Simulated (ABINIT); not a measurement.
# Infrared spectrum of KTaO₃ from first principles

KTaO₃ (space group Pm3̄m, No. 221), with a = 3.939 Å. The modes were computed with LDA in ABINIT, at the computed lattice constants. Each line is drawn with a width of 12 cm⁻¹, chosen for the plot; the lines are those of transverse modes, and the longitudinal ones of polar modes lie higher.

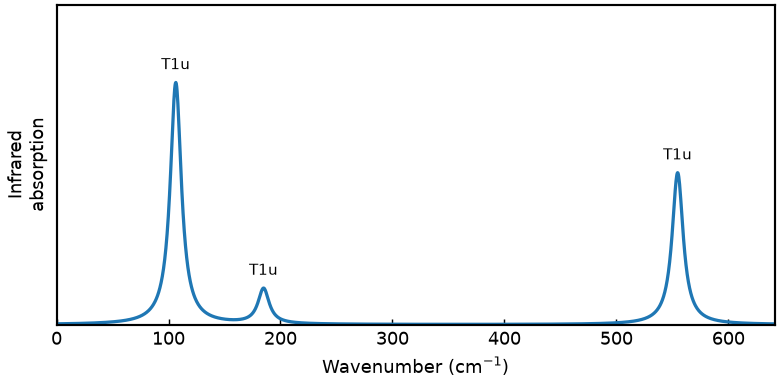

## Exercises

1. At which wavenumber is the strongest infrared line?
2. How many lines does the infrared spectrum show, counting those above 3 % of the strongest?

## Answers

1. 106.5 cm⁻¹.
2. Three, although there are 12 optical modes at the zone centre.

The lowest polar modes of KTaO₃ at the zone centre depend strongly on volume, functional and k-points, so their values here are no measure of the real ones.

Wall times in the study that this comes from, which may hold more runs than are used here (ABINIT, LDA, KTaO3, 5 atoms, k-mesh 6×6×6, cutoff 36 Ha), on shared hosts:

| run | hardware | wall time |
| --- | --- | --- |
| single point | 16 MPI ranks of Arm Neoverse V1 | 12 s |
| zone-centre linear response | 16 MPI ranks of Arm Neoverse V1 | 7.1 min |
| zone-centre analysis | 1 thread of Arm Neoverse V1 | 1.5 s |

Each time is that of one step. Some steps read the files of earlier runs, which need not all be listed here.
